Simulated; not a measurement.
## The substitutional impurity Fe_B in BP (F-43m) at charge −1

How does the lattice of BP (F-43m) respond to Fe_B at charge −1, and which states lie at the filling edge? The model is a cell of 54 host atoms with 1 B taken out and 1 Fe put in.

Main program and level: unnamed code; plane-wave PAW DFT, r2SCAN; relaxation and single points of a defect supercell at fixed charge in a uniform background.

## 1. The structure

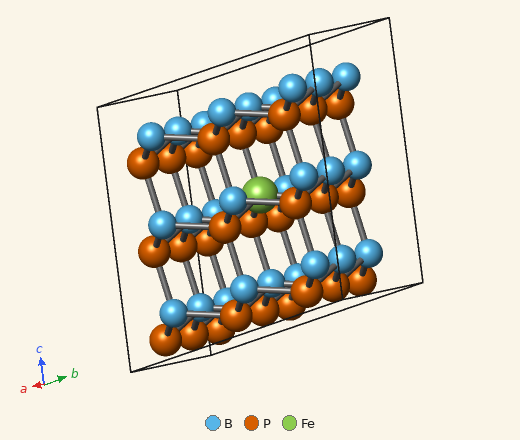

Start, viewed slightly off an axis; boron blue, phosphorus orange, iron green.

The cell holds 54 atoms: 26 B, 27 P and 1 Fe. Cell: a = 9.623 Å, b = 9.623 Å, c = 9.623 Å, α = 60.0°, β = 60.0°, γ = 60.0°. It derives from BP (space group F-43m). Nearest the centre at fractional (0.667, 0.333, 0.667): Fe47 at 0.00 Å, P22 at 1.96 Å, P40 at 1.96 Å, P24 at 1.96 Å, P28 at 1.96 Å, B41 at 3.21 Å, B35 at 3.21 Å, B29 at 3.21 Å. The cell carries charge −1.

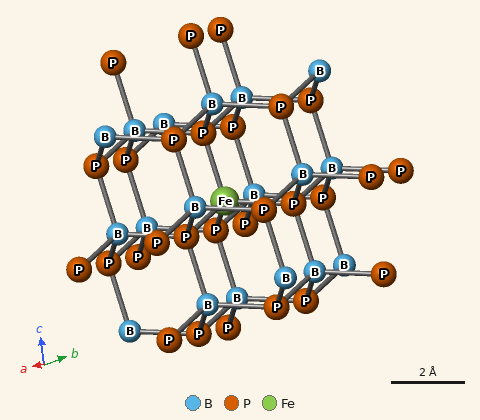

The atoms within 5 Å of the centre.

Known beforehand: the electronic dielectric constant, 9.31, and the static one, 9.42, computed on the host (DFPT, PBEsol, on the r2SCAN cell), and a cell off the functional's own equilibrium shifts the ionic part.

The cell's shortest repeat is 9.6 Å.

Spin is on, and the cell's moment is fixed at 4 μB.

## 2. Relaxing the atoms, r2SCAN

Each atom starts 0.05 Å or so off its site in a random direction: a symmetric start keeps its symmetry, and would miss off-centre moves and Jahn–Teller distortions. Forces are taken on a 2×2×2 shifted mesh. The cell holds 1 electron more than the neutral one, with a uniform background that keeps it neutral on the whole. The moment is locked at 4 μB to get this spin state; other moments, where tried, are runs of their own.

File qm1_M4.relax/input.yaml:

```yaml
crystal:
  lattice:
    - [0.0, 6.80455623, 6.80455623]
    - [6.80455623, 0.0, 6.80455623]
    - [6.80455623, 6.80455623, 0.0]
  atoms:
    - { symbol: B, position: [0.0, 0.0, 0.0] }
    - { symbol: P, position: [0.25, 0.25, 0.25] }
    - { symbol: B, position: [0.0, 0.0, 0.33333333] }
    - { symbol: P, position: [0.25, 0.25, 0.58333333] }
    - { symbol: B, position: [0.0, 0.0, 0.66666667] }
    - { symbol: P, position: [0.25, 0.25, 0.91666667] }
    - { symbol: B, position: [0.0, 0.33333333, 0.0] }
    - { symbol: P, position: [0.25, 0.58333333, 0.25] }
    - { symbol: B, position: [0.0, 0.33333333, 0.33333333] }
    - { symbol: P, position: [0.25, 0.58333333, 0.58333333] }
    - { symbol: B, position: [0.0, 0.33333333, 0.66666667] }
    - { symbol: P, position: [0.25, 0.58333333, 0.91666667] }
    - { symbol: B, position: [0.0, 0.66666667, 0.0] }
    - { symbol: P, position: [0.25, 0.91666667, 0.25] }
    - { symbol: B, position: [0.0, 0.66666667, 0.33333333] }
    - { symbol: P, position: [0.25, 0.91666667, 0.58333333] }
    - { symbol: B, position: [0.0, 0.66666667, 0.66666667] }
    - { symbol: P, position: [0.25, 0.91666667, 0.91666667] }
    - { symbol: B, position: [0.33333333, 0.0, 0.0] }
    - { symbol: P, position: [0.58333333, 0.25, 0.25] }
    - { symbol: B, position: [0.33333333, 0.0, 0.33333333] }
    - { symbol: P, position: [0.58333333, 0.25, 0.58333333] }
    - { symbol: B, position: [0.33333333, 0.0, 0.66666667] }
    - { symbol: P, position: [0.58333333, 0.25, 0.91666667] }
    - { symbol: B, position: [0.33333333, 0.33333333, 0.0] }
    - { symbol: P, position: [0.58333333, 0.58333333, 0.25] }
    - { symbol: B, position: [0.33333333, 0.33333333, 0.33333333] }
    - { symbol: P, position: [0.58333333, 0.58333333, 0.58333333] }
    - { symbol: B, position: [0.33333333, 0.33333333, 0.66666667] }
    - { symbol: P, position: [0.58333333, 0.58333333, 0.91666667] }
    - { symbol: B, position: [0.33333333, 0.66666667, 0.0] }
    - { symbol: P, position: [0.58333333, 0.91666667, 0.25] }
    - { symbol: B, position: [0.33333333, 0.66666667, 0.33333333] }
    - { symbol: P, position: [0.58333333, 0.91666667, 0.58333333] }
    - { symbol: B, position: [0.33333333, 0.66666667, 0.66666667] }
    - { symbol: P, position: [0.58333333, 0.91666667, 0.91666667] }
    - { symbol: B, position: [0.66666667, 0.0, 0.0] }
    - { symbol: P, position: [0.91666667, 0.25, 0.25] }
    - { symbol: B, position: [0.66666667, 0.0, 0.33333333] }
    - { symbol: P, position: [0.91666667, 0.25, 0.58333333] }
    - { symbol: B, position: [0.66666667, 0.0, 0.66666667] }
    - { symbol: P, position: [0.91666667, 0.25, 0.91666667] }
    - { symbol: B, position: [0.66666667, 0.33333333, 0.0] }
    - { symbol: P, position: [0.91666667, 0.58333333, 0.25] }
    - { symbol: B, position: [0.66666667, 0.33333333, 0.33333333] }
    - { symbol: P, position: [0.91666667, 0.58333333, 0.58333333] }
    - { symbol: Fe, position: [0.66666667, 0.33333333, 0.66666667], spin: 4.0 }
    - { symbol: P, position: [0.91666667, 0.58333333, 0.91666667] }
    - { symbol: B, position: [0.66666667, 0.66666667, 0.0] }
    - { symbol: P, position: [0.91666667, 0.91666667, 0.25] }
    - { symbol: B, position: [0.66666667, 0.66666667, 0.33333333] }
    - { symbol: P, position: [0.91666667, 0.91666667, 0.58333333] }
    - { symbol: B, position: [0.66666667, 0.66666667, 0.66666667] }
    - { symbol: P, position: [0.91666667, 0.91666667, 0.91666667] }
  host:
    repeats: [3, 3, 3]
    atoms:
      - { symbol: B, position: [0.0, 0.0, 0.0] }
      - { symbol: P, position: [0.75, 0.75, 0.75] }
total_charge: -1
basis:
  ecutwfc: 500
  xc_grid: 2
hamiltonian:
  xc: r2scan
  pseudopotentials: { kind: paw, paw: { folder: soft_1 } }
kpoints:
  mp_grid: { grid: [2, 2, 2], shift: [0.5, 0.5, 0.5] }
magnetization:
  spin_polarized: true
  initial_magnetization: 4
  spin_locking: { lock_magnetization: hard }
scf:
  occupations: { method: fixed }
  max_iter: 100
output:
  forces: true
  charged_corrections:
    epsilon: 9.31
    static_epsilon: 9.42
    defect_position: [0.666667, 0.333333, 0.666667]
relax:
  f_tol: 0.02
  max_steps: 80
  random_displacement: { amplitude: 0.05, seed: 8528 }
checkpoint:
  write: "../qm1_M4.relax.run"
  compress: false
  write_wavefunctions: true
  write_every: 100000
```

On the command line:

```
dft run input.yaml --threads 4 --pin off --max-ram 7536MiB --backend cpu --events-out ev --progress --plain --runs-dir out
```

Numbers of over 12 decimals in the logs are rounded to 6 here.

The log of the run:

```text
[... repeated set-up lines and file paths are left out, and long positions are rounded to six places ...]
Warning: This run holds its total moment fixed (magnetization.spin_locking.lock_magnetization: hard) and mixes its density by anderson or broyden (scf.mixing.algorithm, typed or taken by auto). [...]
Engine: dft, aarch64-unknown-linux-gnu
Pseudopotentials: kind: paw
Pseudopotential: B, paw, valence charge 3, recommended cutoff 500 eV (meta_gga), soft_1/B.paw
Pseudopotential: P, paw, valence charge 5, recommended cutoff 500 eV (meta_gga), soft_1/P.paw
Pseudopotential: Fe, paw, valence charge 16, recommended cutoff 500 eV (meta_gga), soft_1/Fe.paw
Functional definition: r2SCAN
  parameter k0 = 0.174
  parameter k1 = 0.065
  parameter a1 = 4.9479
  exchange = r2scan_x(k0 = k0, k1 = k1, a1 = a1)
  correlation = r2scan_c
Crystal: 54 atoms, lattice volume = 630.129 Å³
Basis set: ecut = 500 eV, 16049 PW (Γ), exchange–correlation on 144×144×144 points (8 copies of the dense FFT grid, shifted against one another)
Bands: 171, of which v1, the nominal top of the filled ones, is band 115 counted from 1 (114 counted from 0)
Symmetry: 1 space group operations
k-points: 4 of 8 (time reversal used)
Non-local potential: B, projectors of the file, l = 0: 2, l = 1: 2, l = 2: 1
Non-local potential: P, projectors of the file, l = 0: 2, l = 1: 2, l = 2: 1
Non-local potential: Fe, projectors of the file, l = 0: 3, l = 1: 2, l = 2: 3, l = 3: 1
PAW form: soft (Blöchl's): semilocal exchange-correlation on the pseudo side does not see the compensation charge
PAW frozen core: B, regenerated for the run's functional (the file was generated under x = pbe(κ = 0.804, μ = 0.219515), c = pbe(β = 0.066725))
PAW frozen core: P, regenerated for the run's functional (the file was generated under x = pbe(κ = 0.804, μ = 0.219515), c = pbe(β = 0.066725))
PAW frozen core: Fe, regenerated for the run's functional (the file was generated under x = pbe(κ = 0.804, μ = 0.219515), c = pbe(β = 0.066725))
PAW one-centre angular grid: B, 302 points (default); XC on 223 of its mesh's 2233 points in the sphere
PAW one-centre angular grid: P, 302 points (default); XC on 160 Gauss nodes
PAW one-centre angular grid: Fe, 590 points (default); XC on 160 Gauss nodes
Initial density: superposition of atomic densities (chi_scale 0.1, normalization cell)
Starting moments: Σ|m| = 4 μB on 1 of 54 sites
Initial wavefunctions: pseudopotential atomic-orbital guess
Functional: x = r2scan, c = r2scan; τ floored in thin density (d = 2e-4 eV/Å³)
SCF iter   1: F=—  HF=-29071.063124 eV  |F-HF|=—  |Δ(HF+E_count)|=         —  Δρ=4.88e-2 (↑4.69e-2 ↓4.88e-2)  dr2=4.84e1  dr2_τ=1.48e0  dr2_m=3.02e0  M=4.000 μB ∫|m|=4.008 μB  β_m=1.20  ethr=3.10e-3  ⟨swp⟩=5.8  Hψ=5020  notcnv=0  defer=392
preconditioner: auto → Resta (q_TF=auto, 2.306 Å⁻¹)  ε∞=4.7  [insulator: Δε(μ)=0.215 eV  Ē_g=11.504 eV  n_scr=136 (ndim 8)  ℏωp=22.0 eV  f_vac=0.000  ε∞_Penn≈4.7]
spin=Collinear: Resta preconditioning applied to the charge; magnetization (m = ρ↑ − ρ↓) channel mixes plain (no charge-response kernel on spin).
SCF iter   2: F=—  HF=-29065.561043 eV  |F-HF|=—  |Δ(HF+E_count)|=    5.50e0  Δρ=3.01e-2 (↑2.94e-2 ↓3.01e-2)  dr2=2.19e1  dr2_τ=5.30e-2  dr2_m=5.95e-2  M=4.000 μB ∫|m|=4.112 μB  β_m=1.20  ethr=3.10e-3  ⟨swp⟩=2.5  Hψ=2415  notcnv=0  defer=406  κ⁻¹=1.0e0(r=1)
SCF iter   3: F=—  HF=-29063.309431 eV  |F-HF|=—  |Δ(HF+E_count)|=    2.25e0  Δρ=1.83e-2 (↑1.53e-2 ↓1.83e-2)  dr2=6.26e0  dr2_τ=2.12e-2  dr2_m=2.52e-1  M=4.000 μB ∫|m|=4.126 μB  β_m=1.20  ethr=3.10e-3  ⟨swp⟩=2.5  Hψ=1947  notcnv=0  defer=410  κ⁻¹=4.5e-1(r=2)
SCF iter   4: F=—  HF=-29062.750781 eV  |F-HF|=—  |Δ(HF+E_count)|=   5.59e-1  Δρ=7.29e-3 (↑6.75e-3 ↓7.29e-3)  dr2=1.12e0  dr2_τ=5.12e-3  dr2_m=4.50e-3  M=4.000 μB ∫|m|=4.145 μB  β_m=1.20  ethr=2.72e-3  ⟨swp⟩=3.5  Hψ=2279  notcnv=0  defer=409  κ⁻¹=6.9e-2(r=3)
SCF iter   5: F=—  HF=-29062.782899 eV  |F-HF|=—  |Δ(HF+E_count)|=   3.21e-2  Δρ=4.65e-3 (↑4.12e-3 ↓4.65e-3)  dr2=4.92e-1  dr2_τ=1.31e-3  dr2_m=2.33e-3  M=4.000 μB ∫|m|=4.107 μB  β_m=1.20  ethr=4.86e-4  ⟨swp⟩=2.5  Hψ=2147  notcnv=0  defer=429  κ⁻¹=9.3e-3(r=4)
SCF iter   6: F=—  HF=-29062.815458 eV  |F-HF|=—  |Δ(HF+E_count)|=   3.26e-2  Δρ=1.76e-3 (↑1.76e-3 ↓1.27e-3)  dr2=3.89e-2  dr2_τ=4.40e-4  dr2_m=9.84e-4  M=4.000 μB ∫|m|=4.095 μB  β_m=1.20  ethr=2.14e-4  ⟨swp⟩=3.0  Hψ=2158  notcnv=0  defer=431  κ⁻¹=2.1e-3(r=5)
SCF iter   7: F=—  HF=-29062.836393 eV  |F-HF|=—  |Δ(HF+E_count)|=   2.09e-2  Δρ=8.70e-4 (↑8.70e-4 ↓7.76e-4)  dr2=7.54e-3  dr2_τ=2.13e-4  dr2_m=8.05e-5  M=4.000 μB ∫|m|=4.099 μB  β_m=1.20  ethr=1.69e-5  ⟨swp⟩=2.6  Hψ=1977  notcnv=0  defer=432  κ⁻¹=1.8e-4(r=6)
SCF iter   8: F=—  HF=-29062.845903 eV  |F-HF|=—  |Δ(HF+E_count)|=   9.51e-3  Δρ=4.16e-4 (↑3.62e-4 ↓4.16e-4)  dr2=1.49e-3  dr2_τ=4.05e-5  dr2_m=9.26e-5  M=4.000 μB ∫|m|=4.106 μB  β_m=1.20  ethr=3.28e-6  ⟨swp⟩=2.5  Hψ=2107  notcnv=0  defer=432  κ⁻¹=2.4e-5(r=7)
SCF iter   9: F=—  HF=-29062.847841 eV  |F-HF|=—  |Δ(HF+E_count)|=   1.94e-3  Δρ=1.41e-4 (↑1.41e-4 ↓1.40e-4)  dr2=2.09e-4  dr2_τ=4.08e-6  dr2_m=1.46e-5  M=4.000 μB ∫|m|=4.104 μB  β_m=1.20  ethr=6.47e-7  ⟨swp⟩=2.5  Hψ=1960  notcnv=0  defer=432  κ⁻¹=1.0e-5(r=8)
SCF iter  10: F=—  HF=-29062.848219 eV  |F-HF|=—  |Δ(HF+E_count)|=   3.78e-4  Δρ=7.45e-5 (↑4.79e-5 ↓7.45e-5)  dr2=4.18e-5  dr2_τ=6.27e-7  dr2_m=7.09e-6  M=4.000 μB ∫|m|=4.103 μB  β_m=1.20  ethr=9.09e-8  ⟨swp⟩=2.8  Hψ=2010  notcnv=0  defer=432  κ⁻¹=4.0e-6(r=8)
SCF iter  11: F=—  HF=-29062.848248 eV  |F-HF|=—  |Δ(HF+E_count)|=   2.90e-5  Δρ=7.24e-5 (↑3.77e-5 ↓7.24e-5)  dr2=3.17e-5  dr2_τ=3.97e-7  dr2_m=2.30e-6  M=4.000 μB ∫|m|=4.103 μB  β_m=1.20  ethr=4.35e-9  ⟨swp⟩=5.0  Hψ=3716  notcnv=0  κ⁻¹=5.5e-7(r=8)
SCF iter  12: F=—  HF=-29062.848261 eV  |F-HF|=—  |Δ(HF+E_count)|=   1.30e-5  Δρ=5.73e-5 (↑2.98e-5 ↓5.73e-5)  dr2=1.71e-5  dr2_τ=1.79e-7  dr2_m=1.40e-6  M=4.000 μB ∫|m|=4.103 μB  β_m=1.20  ethr=1.38e-8  ⟨swp⟩=2.5  Hψ=1900  notcnv=0  defer=432  κ⁻¹=2.2e-6(r=8)
SCF iter  13: F=-29062.848309 eV  HF=-29062.848299 eV  |F-HF|=9.67e-6  |Δ(HF+E_count)|=   3.85e-5  Δρ=3.88e-5 (↑1.43e-5 ↓3.88e-5)  dr2=4.88e-6  dr2_τ=5.42e-8  dr2_m=1.31e-6  M=4.000 μB ∫|m|=4.103 μB  ethr=4.35e-9  ⟨swp⟩=6.0  Hψ=4381  notcnv=0
SCF 1 converged in 13 iterations: F = -29062.848309 eV  dr2 = 4.88e-6
  greatest PAW one-centre occupation: 1.002 electrons in one spin orbital (limit 2), on the Fe atom at site 46 (counted from 0), in its partial waves of l = 1
[...]
SCF iter   4: F=—  HF=-29065.896049 eV  |F-HF|=—  |Δ(HF+E_count)|=   3.94e-6  Δρ=1.58e-5 (↑1.51e-5 ↓1.58e-5)  dr2=2.66e-6  dr2_τ=2.83e-8  dr2_m=1.01e-7  M=4.000 μB ∫|m|=4.087 μB  β_m=1.20  ethr=1.16e-8  ⟨swp⟩=2.0  Hψ=1895  notcnv=0  defer=431  κ⁻¹=1.0e-2(r=3)
SCF iter   5: F=—  HF=-29065.896050 eV  |F-HF|=—  |Δ(HF+E_count)|=   1.32e-6  Δρ=9.01e-6 (↑7.32e-6 ↓9.01e-6)  dr2=7.61e-7  dr2_τ=6.51e-9  dr2_m=1.00e-8  M=4.000 μB ∫|m|=4.087 μB  β_m=1.20  ethr=1.16e-9  ⟨swp⟩=2.5  Hψ=1899  notcnv=0  defer=431  κ⁻¹=1.7e-3(r=4)
SCF iter   6: F=—  HF=-29065.896051 eV  |F-HF|=—  |Δ(HF+E_count)|=   3.62e-7  Δρ=7.28e-6 (↑5.15e-6 ↓7.28e-6)  dr2=4.16e-7  dr2_τ=3.29e-9  dr2_m=1.02e-8  M=4.000 μB ∫|m|=4.086 μB  β_m=1.20  ethr=3.31e-10  ⟨swp⟩=2.4  Hψ=1898  notcnv=0  defer=431  κ⁻¹=8.9e-4(r=5)
SCF iter   7: F=—  HF=-29065.896051 eV  |F-HF|=—  |Δ(HF+E_count)|=   3.21e-7  Δρ=4.85e-6 (↑3.18e-6 ↓4.85e-6)  dr2=1.29e-7  dr2_τ=1.30e-9  dr2_m=5.36e-9  M=4.000 μB ∫|m|=4.086 μB  β_m=1.20  ethr=1.81e-10  ⟨swp⟩=2.6  Hψ=1904  notcnv=0  defer=431  κ⁻¹=9.5e-5(r=6)
SCF iter   8: F=—  HF=-29065.896051 eV  |F-HF|=—  |Δ(HF+E_count)|=   1.57e-7  Δρ=4.02e-6 (↑2.52e-6 ↓4.02e-6)  dr2=8.55e-8  dr2_τ=7.44e-10  dr2_m=3.55e-9  M=4.000 μB ∫|m|=4.086 μB  β_m=1.20  ethr=4.35e-11  ⟨swp⟩=5.0  Hψ=3573  notcnv=0  κ⁻¹=1.9e-5(r=7)
SCF iter   9: F=-29065.896051 eV  HF=-29065.896051 eV  |F-HF|=4.75e-8  |Δ(HF+E_count)|=   1.79e-7  Δρ=2.83e-6 (↑1.82e-6 ↓2.83e-6)  dr2=4.22e-8  dr2_τ=4.23e-10  dr2_m=2.03e-9  M=4.000 μB ∫|m|=4.086 μB  ethr=3.72e-11  ⟨swp⟩=5.4  Hψ=3963  notcnv=0
SCF 5 converged in 9 iterations: F = -29065.896051 eV  dr2 = 4.22e-8
relax step   5: F+E_penalty+E_count = -29065.89605124 eV  Δ(F+E_penalty+E_count) = -1.629e-4 eV  max|allowed force component| = 8.388e-3 eV/Å  Δτ_max = 0.0023 Å  (9 SCF iters, accepted)
NSCF: frozen V_eff on 4 k-points
the band table was solved once a step of the walk had ended and its energy, with any forces and stress, was formed, with the checks that follow a solve (8096 applications of the Hamiltonian). They found nothing against the state; [...]
iter 1 solved again at ethr=1.84e-11 eV; its pass at ethr=3.10e-3 eV (dr2=4.23e-8 eV) is discarded
SCF iter   1: F=—  HF=-29065.896051 eV  |F-HF|=—  |Δ(HF+E_count)|=         —  Δρ=2.83e-6 (↑1.82e-6 ↓2.83e-6)  dr2=4.22e-8  dr2_τ=4.24e-10  dr2_m=2.02e-9  M=4.000 μB ∫|m|=4.086 μB  β_m=1.20  ethr=1.84e-11  ⟨swp⟩=1.0  Hψ=3808  notcnv=0
SCF iter   2: F=-29065.896051 eV  HF=-29065.896051 eV  |F-HF|=4.14e-8  |Δ(HF+E_count)|=   2.09e-8  Δρ=2.62e-6 (↑1.67e-6 ↓2.62e-6)  dr2=3.56e-8  dr2_τ=3.24e-10  dr2_m=1.43e-9  M=4.000 μB ∫|m|=4.086 μB  ethr=1.84e-11  ⟨swp⟩=3.6  Hψ=3245  notcnv=0
SCF 6 converged in 2 iterations: F = -29065.896051 eV  dr2 = 3.56e-8
NSCF: frozen V_eff on 4 k-points
the band table was solved once a step of the walk had ended and its energy, with any forces and stress, was formed, with the checks that follow a solve (5010 applications of the Hamiltonian). They found nothing against the state; [...]
SCF converged after 2 iterations
Stability not checked: this state was not tested for a lower state beside it, because the mixer in use, unlike msr1, does not test its closes by its own steps (another_mixer; see scf.mixing.algorithm and scf.lower_state_search)
Magnetization: 4.0000 μB (117.0000 up, 113.0000 down)
Absolute magnetization: 4.0886 μB (∫|ρ↑−ρ↓|, with the PAW one-centre terms)
Spin contamination: 0.0521 ħ² per cell (⟨S²⟩ above its minimum at these occupations)
Per-site moments (μB) at R_I (Å): [(0.000195866, 0.810498), (0.012264, 0.793975), (0.000187351, 0.810436), [... 51 left out ...]
Free energy (F): -29065.896051 eV
Harris-Foulkes:  -29065.896051 eV  (|F-HF|=4.14e-8)
Internal energy: -29065.896051 eV  (E = F + TS)
E sigma→0 (E₀):  -29065.896051 eV
Fermi energy:    10.452633 (↑ 10.504209, ↓ 9.882420) eV
--- Per-component energies (eV) ---
  E_band       = 186.914584
  E_kinetic    = 3579.192724
  E_local      = -5646.238527  (includes V_loc(G=0)·N_el)
  E_nonlocal   = 1342.502291
  E_hartree    = 2238.358775
  E_xc         = -2831.872118
  E_vxc        = -3083.143952  (∫ρ·V_xc dr)
  E_paw        = -18750.596456  (= ΣΔE_a)
  E_vpaw       = -626.324253  (= ΣTr[D̂ρ^β])
  E_aug_tail   = -0.001148  (compensation charges beyond the density's cutoff)
  E_vtau       = 144.210417  (kinetic-family band-sum trace: ∫τ·v_τ [+ j·A + Jᵃ·Aᵃ] dr)
  E_ewald      = -8994.019878
  E_core_change = -3.221712  (= ΣΔE_core)
  E_smearing   = -0.000000  (= −TS)
  E_closure    = 0.000000  (closes the sum)
  E_deformation_potential = -16.545147  (in the stress; not in F)
  Σ components = -29065.896051   (vs F -29065.896051, Δ=0.00e0)
--- Forces (eV/Å), atoms counted from 1 ---
  atom   1  B      0.00025924    -0.00120424     0.00048505
  atom   2  P      0.00224660    -0.00146579    -0.00043207
  [... 19 atoms left out ...]
  atom  22  P     -0.00237770     0.00172200     0.00105801
  [... 1 atom left out ...]
  atom  24  P      0.00445271     0.00210255     0.00019046
  atom  25  B     -0.00058267     0.00046636    -0.00013648
  [... 2 atoms left out ...]
  atom  28  P      0.00089733    -0.00068335     0.00265706
  atom  29  B      0.00226991    -0.00091411    -0.00074320
  [... 5 atoms left out ...]
  atom  35  B      0.00012325     0.00005423     0.00252593
  [... 4 atoms left out ...]
  atom  40  P      0.00285416    -0.00012099     0.00417486
  atom  41  B     -0.00028249    -0.00199131    -0.00029286
  [... 3 atoms left out ...]
  atom  45  B      0.00010428    -0.00065561     0.00181440
  [... 1 atom left out ...]
  atom  47  Fe    -0.00684728    -0.00241948    -0.00826641
  [... 7 atoms left out ...]
  max |Σ_I F_I| component: 5.65e-3 eV/Å
--- Charged-cell corrections in eV (Makov–Payne, q = -1.000 e, ε = 9.420) ---
  F (periodic)     = -29065.896051  (uncorrected; the corrections below are reported, never added to it)
  E_corr1          = +0.257494  (monopole, q²α_M/2εL)
  F Makov-Payne    = -29065.638557  (F + E_corr1; no measured alignment; for a localised charge, not one spread in a band: unchecked)
  no potential alignment in this run, which stands beside a crystal: run the host's input off dft write-host-input, and read the two finished runs by dft place-levels (neither reads a slab, a wire or a sheet, whose cell leaves a vacuum)
--- Band table (eV; the first three rows and the last of 8) ---
  k-point 0 ↑: bands = ["-81.9018", "-47.3844", "-46.2685", "-46.2641", [... 163 left out ...] "15.8820", "16.0294", "16.0511", "16.0519"]
  k-point 1 ↑: bands = ["-81.9018", "-47.3844", "-46.2685", "-46.2641", [... 163 left out ...] "15.8361", "16.0116", "16.0518", "16.0630"]
  [... further k-points left out ...]
--- Relaxed structure (5 steps of the walk, 5 accepted, 0 SCFs on fresh bases) ---
  F+E_penalty+E_count = -29065.89605124 eV   max|allowed force component| = 8.388e-3 eV/Å
  atoms:
    - { symbol: B, position: [-0.000985, -0.000189, -0.000146] }
    - { symbol: P, position: [0.248441, 0.250334, 0.249308] }
    [... 19 atoms left out ...]
    - { symbol: P, position: [0.576016, 0.242170, 0.575887] }
    [... 1 atom left out ...]
    - { symbol: P, position: [0.575332, 0.243215, 0.937476] }
    - { symbol: B, position: [0.330123, 0.332479, 0.004339] }
    [... 2 atoms left out ...]
    - { symbol: P, position: [0.575261, 0.603907, 0.576924] }
    - { symbol: B, position: [0.330691, 0.332528, 0.666263] }
    [... 5 atoms left out ...]
    - { symbol: B, position: [0.330073, 0.670621, 0.666243] }
    [... 4 atoms left out ...]
    - { symbol: P, position: [0.936572, 0.242493, 0.576269] }
    - { symbol: B, position: [0.665365, -0.002771, 0.665303] }
    [... 3 atoms left out ...]
    - { symbol: B, position: [0.665343, 0.331544, 0.330955] }
    [... 1 atom left out ...]
    - { symbol: Fe, position: [0.665406, 0.332896, 0.666426] }
    [... 7 atoms left out ...]
```

Run time: 13 min. Hardware: 4 threads of Arm Neoverse N1, shared host; peak memory 3.7 GiB.

[end of part 1 of 2]

[Logs are printed without paths, hosts, clocks, repeated set-up lines and the standing remarks that a program may print on its own settings, such as how far it seeks lower states.]

[Hosts, paths, dates, database ids (printed as entryN), source tags and the programs' standing remarks are cut or masked in the printed files.]

[A defect's name tells the site on which it was built; relaxed atoms can leave that site.]

[For some hosts the program warned that the k-mesh of the response run may be too coarse for force constants and the static dielectric constant; such warnings are not shown here.]
